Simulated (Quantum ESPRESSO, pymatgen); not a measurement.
# Which functional gets the lattice constants of HfW₂ right?

HfW₂ (space group Fd3̄m, No. 227), with a = 7.582 Å, as measured (Journal of the Less-Common Metals 21, 27 (1970)). The cell and the atoms were relaxed at zero pressure with four functionals in Quantum ESPRESSO.

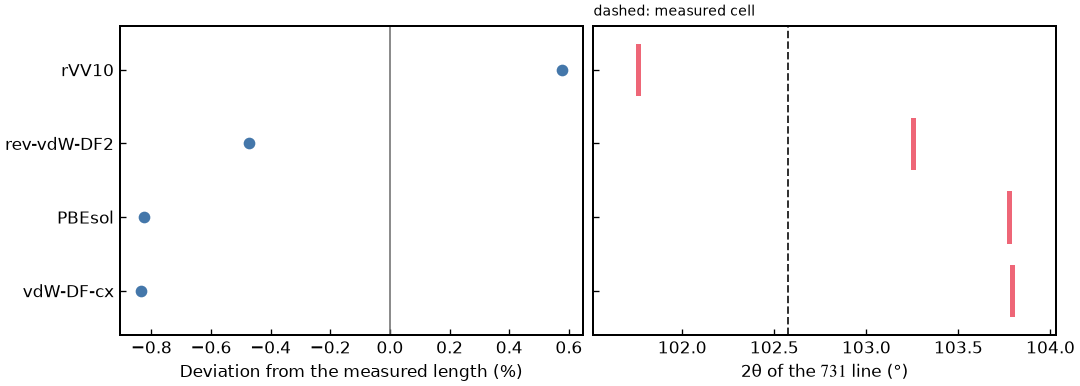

rev-vdW-DF2 comes closest to the measured volume (−1.4 %); vdW-DF-cx gives the smallest cell (−2.5 %) and rVV10 the largest (+1.7 %). In a powder pattern that matters: with Cu Kα₁ radiation (1.5406 Å) the (731) line stands at 102.58° for the measured cell and between 101.76° and 103.79° for the computed ones, a smaller cell giving the larger angle. The computed cells leave out thermal expansion and zero-point motion, which usually make a real cell slightly larger; the temperature of the measurement isn't recorded.

| functional | a (Å) | volume (%) |
| --- | --- | --- |
| measured | 7.582 |  |
| vdW-DF-cx | 7.519 | −2.5 |
| PBEsol | 7.520 | −2.5 |
| rev-vdW-DF2 | 7.547 | −1.4 |
| rVV10 | 7.626 | +1.7 |

Wall times of the underlying runs (HfW2), on shared hosts:

| program | run | level | atoms | k-mesh | cutoff | hardware | wall time |
| --- | --- | --- | --- | --- | --- | --- | --- |
| pymatgen | X-ray powder pattern | – | – | – | – | 4 threads of Arm Neoverse V2 | 1.7 s |
| Quantum ESPRESSO's pw.x | cell relaxation | PBEsol | 6 | 8×8×8 | 544.2 eV | 4 MPI ranks of Arm Neoverse V2 | 3.1 min |
| Quantum ESPRESSO's pw.x | cell relaxation | vdW-DF-cx | 6 | 8×8×8 | 544.2 eV | 4 MPI ranks of Arm Neoverse V2 | 3.9 min |
| Quantum ESPRESSO's pw.x | cell relaxation | rVV10 | 6 | 8×8×8 | 544.2 eV | 4 MPI ranks of Arm Neoverse V2 | 3.5 min |
| Quantum ESPRESSO's pw.x | cell relaxation | rev-vdW-DF2 | 6 | 8×8×8 | 544.2 eV | 4 MPI ranks of Arm Neoverse V2 | 3.2 min |

[This study's Quantum ESPRESSO runs used version 7.5.]
